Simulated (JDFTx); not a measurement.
Band-structure run of AgCl

The run: band-structure run of AgCl (Fm-3m, 2 atoms in the cell). Method and program: Kohn-Sham DFT of a periodic cell, r2SCAN, SG15-PBE-1.2, no spin polarisation (JDFTx 1.7.0 (patched build)).

The structure derives from an entry of the Crystallography Open Database.

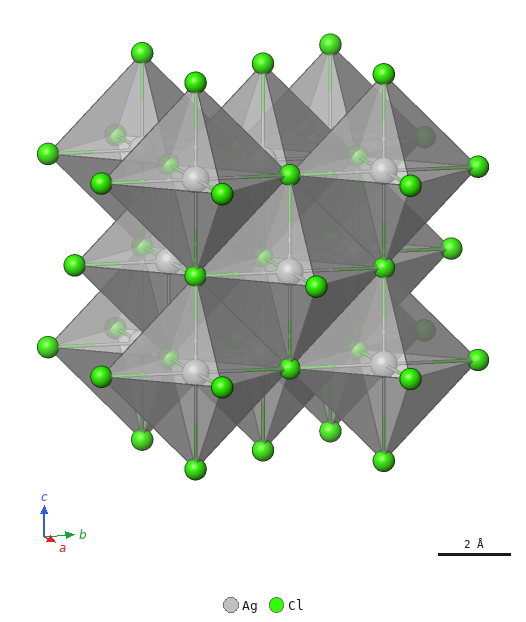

Fig. 1: The structure (polyhedral view of the cell 4 times as large as that of the calculation, set on its symmetry axes, seen slightly off an axis; polyhedra are completed across the faces of the cell).

## The input
```
lattice \
    0.0000000000     5.1684009509     5.1684009509 \
    5.1684009509     0.0000000000     5.1684009509 \
    5.1684009509     5.1684009509     0.0000000000
coords-type Cartesian
ion Ag     0.0000000000     0.0000000000     0.0000000000 1
ion Cl     5.1684009509     5.1684009509     5.1684009509 1

ion-species pseudo/Ag.upf
ion-species pseudo/Cl.upf
elec-cutoff 40 320
elec-ex-corr mgga-x-r2scan mgga-c-r2scan
elec-smearing Fermi 0.0018374661
elec-n-bands 19
electronic-minimize nIterations 30 energyDiffThreshold 1e-06
davidson-band-ratio 1.3
forces-output-coords Cartesian
include path.kpoints
symmetries none
fix-electron-density run.$VAR

dump-name bands.$VAR
dump End Ecomponents EigStats BandEigs Kpoints Forces
```

## File path.kpoints
```
kpoint +0.0000000000 +0.0000000000 +0.0000000000 0.020000000000
kpoint +0.0714285714 +0.0000000000 +0.0714285714 0.020000000000
kpoint +0.1428571429 +0.0000000000 +0.1428571429 0.020000000000
kpoint +0.2142857143 +0.0000000000 +0.2142857143 0.020000000000
kpoint +0.2857142857 +0.0000000000 +0.2857142857 0.020000000000
kpoint +0.3571428571 +0.0000000000 +0.3571428571 0.020000000000
kpoint +0.4285714286 +0.0000000000 +0.4285714286 0.020000000000
kpoint +0.5000000000 +0.0000000000 +0.5000000000 0.020000000000
kpoint +0.5000000000 +0.0833333333 +0.5833333333 0.020000000000
kpoint +0.5000000000 +0.1666666667 +0.6666666667 0.020000000000
kpoint +0.5000000000 +0.2500000000 +0.7500000000 0.020000000000
kpoint +0.4375000000 +0.3125000000 +0.7500000000 0.020000000000
kpoint +0.3750000000 +0.3750000000 +0.7500000000 0.020000000000
kpoint +0.3281250000 +0.3281250000 +0.6562500000 0.020000000000
kpoint +0.2812500000 +0.2812500000 +0.5625000000 0.020000000000
kpoint +0.2343750000 +0.2343750000 +0.4687500000 0.020000000000
kpoint +0.1875000000 +0.1875000000 +0.3750000000 0.020000000000
kpoint +0.1406250000 +0.1406250000 +0.2812500000 0.020000000000
kpoint +0.0937500000 +0.0937500000 +0.1875000000 0.020000000000
kpoint +0.0468750000 +0.0468750000 +0.0937500000 0.020000000000
kpoint +0.0000000000 +0.0000000000 +0.0000000000 0.020000000000
kpoint +0.0833333333 +0.0833333333 +0.0833333333 0.020000000000
kpoint +0.1666666667 +0.1666666667 +0.1666666667 0.020000000000
kpoint +0.2500000000 +0.2500000000 +0.2500000000 0.020000000000
kpoint +0.3333333333 +0.3333333333 +0.3333333333 0.020000000000
kpoint +0.4166666667 +0.4166666667 +0.4166666667 0.020000000000
kpoint +0.5000000000 +0.5000000000 +0.5000000000 0.020000000000
kpoint +0.5250000000 +0.4500000000 +0.5250000000 0.020000000000
kpoint +0.5500000000 +0.4000000000 +0.5500000000 0.020000000000
kpoint +0.5750000000 +0.3500000000 +0.5750000000 0.020000000000
kpoint +0.6000000000 +0.3000000000 +0.6000000000 0.020000000000
kpoint +0.6250000000 +0.2500000000 +0.6250000000 0.020000000000
kpoint +0.5625000000 +0.2500000000 +0.6875000000 0.020000000000
kpoint +0.5000000000 +0.2500000000 +0.7500000000 0.020000000000
kpoint +0.5000000000 +0.2916666667 +0.7083333333 0.020000000000
kpoint +0.5000000000 +0.3333333333 +0.6666666667 0.020000000000
kpoint +0.5000000000 +0.3750000000 +0.6250000000 0.020000000000
kpoint +0.5000000000 +0.4166666667 +0.5833333333 0.020000000000
kpoint +0.5000000000 +0.4583333333 +0.5416666667 0.020000000000
kpoint +0.5000000000 +0.5000000000 +0.5000000000 0.020000000000
kpoint +0.4791666667 +0.4791666667 +0.5416666667 0.020000000000
kpoint +0.4583333333 +0.4583333333 +0.5833333333 0.020000000000
kpoint +0.4375000000 +0.4375000000 +0.6250000000 0.020000000000
kpoint +0.4166666667 +0.4166666667 +0.6666666667 0.020000000000
kpoint +0.3958333333 +0.3958333333 +0.7083333333 0.020000000000
kpoint +0.3750000000 +0.3750000000 +0.7500000000 0.020000000000
kpoint +0.6250000000 +0.2500000000 +0.6250000000 0.020000000000
kpoint +0.5833333333 +0.1666666667 +0.5833333333 0.020000000000
kpoint +0.5416666667 +0.0833333333 +0.5416666667 0.020000000000
kpoint +0.5000000000 +0.0000000000 +0.5000000000 0.020000000000
```

Machine: 1 thread of Arm Neoverse N1, 24 GiB of memory available, shared host.

Launch command:
```bash
jdftx -c 1 -i bands.in -o bands.out
```

## What the program printed
```
*************** JDFTx 1.7.0 (patched build) ***************

Input parsed successfully to the following command list (including defaults):
[... the input with its defaults ...]

---------- Initializing the Grid ----------
R =
[            0       5.1684       5.1684  ]
[       5.1684            0       5.1684  ]
[       5.1684       5.1684            0  ]
unit cell volume = 276.12
G =
[  -0.607846   0.607846   0.607846  ]
[   0.607846  -0.607846   0.607846  ]
[   0.607846   0.607846  -0.607846  ]
Minimum fftbox size, Smin = [  60  60  60  ]
Chosen fftbox size, S = [  60  60  60  ]

---------- Initializing tighter grid for wavefunction operations ----------
R =
[            0       5.1684       5.1684  ]
[       5.1684            0       5.1684  ]
[       5.1684       5.1684            0  ]
unit cell volume = 276.12
G =
[  -0.607846   0.607846   0.607846  ]
[   0.607846  -0.607846   0.607846  ]
[   0.607846   0.607846  -0.607846  ]
Minimum fftbox size, Smin = [  44  44  44  ]
Chosen fftbox size, S = [  48  48  48  ]

---------- Exchange Correlation functional ----------
Initialized LibXC exchange functional 'Re-regularized SCAN exchange by Furness et al'
Initialized LibXC correlation functional 'Re-regularized SCAN correlation by Furness et al'

---------- Setting up pseudopotentials ----------
Width of ionic core gaussian charges (only for fluid interactions / plotting) set to 0

Reading pseudopotential file 'pseudo/Ag.upf':
  'Ag' pseudopotential, 'PBE' functional
  Generated using ONCVPSP code by D. R. Hamann
  19 valence electrons, 0 orbitals, 6 projectors, 602 radial grid points, with lMax = 2
  Core radius for overlap checks: 2.16 bohrs.

Reading pseudopotential file 'pseudo/Cl.upf':
  'Cl' pseudopotential, 'PBE' functional
  Generated using ONCVPSP code by D. R. Hamann
  7 valence electrons, 0 orbitals, 4 projectors, 602 radial grid points, with lMax = 1
  Core radius for overlap checks: 2.06 bohrs.

Initialized 2 species with 2 total atoms.

Folded 50 k-points by 1x1x1 to 50 k-points.

---------- Setting up k-points, bands, fillings ----------
No reducable k-points.
Computing the number of bands and number of electrons
Calculating initial fillings.
nElectrons:  26.000000   nBands: 19   nStates: 50

----- Setting up reduced wavefunction bases (one per k-point) -----
average nbasis = 3334.680 , ideal nbasis = 3336.434

---------- Setting up ewald sum ----------
Optimum gaussian width for ewald sums = 2.347398 bohr.
Real space sum over 1331 unit cells with max indices [  5  5  5  ]
Reciprocal space sum over 2197 terms with max indices [  6  6  6  ]

---------- Allocating electronic variables ----------
Reading n from file 'run.n' ... done
Reading tau from file 'run.tau' ... done
Initializing wave functions:  (No orbitals for LCAO)  bandwidth-limited random numbers

----------- Band structure minimization -------------
Minimization will be done independently for each quantum number.

---- Minimization of quantum number:     0  [ +0.0000000 +0.0000000 +0.0000000 ]  0.040000000 ----
BandDavidson: Iter:   0  Eband: +0.459774396268365
BandDavidson: Iter:   1  Eband: +0.076280535277552  dEband: -3.834939e-01
BandDavidson: Iter:   2  Eband: -0.057039907126884  dEband: -1.333204e-01
BandDavidson: Iter:   3  Eband: -0.088939784056517  dEband: -3.189988e-02
[... 757 lines of inner loops ...]
BandDavidson: Iter:  10  Eband: -0.102763054870051  dEband: -2.950662e-06
BandDavidson: Iter:  11  Eband: -0.102763877633867  dEband: -8.227638e-07
BandDavidson: Converged (dEband<1.000000e-06)
	FillingsUpdate:  mu: +0.344947888  nElectrons: 26.000000

Dumping 'bands.eigStats' ...
	eMin: -3.086999 at state 20 ( [ +0.000000 +0.000000 +0.000000 ] spin 0 )
	HOMO: +0.318360 at state 39 ( [ +0.500000 +0.500000 +0.500000 ] spin 0 )
	mu  : +0.344948
	LUMO: +0.369629 at state 20 ( [ +0.000000 +0.000000 +0.000000 ] spin 0 )
	eMax: +0.929358 at state 6 ( [ +0.428571 +0.000000 +0.428571 ] spin 0 )
	HOMO-LUMO gap: +0.051269
	Optical gap  : +0.133102 at state 19 ( [ +0.046875 +0.046875 +0.093750 ] spin 0 )
Done!
```

## Summary

```csv
quantity,value
outcome,converged
space group (tolerance 0.01 Å),Fm-3m (225)
electrons treated,26
gap on the band path,1.40 eV
wall time,6.3 min
peak memory,0.11 GiB
```

## Notes

Points of doubt noted for this run: coarse mesh; metagga forces on grid.
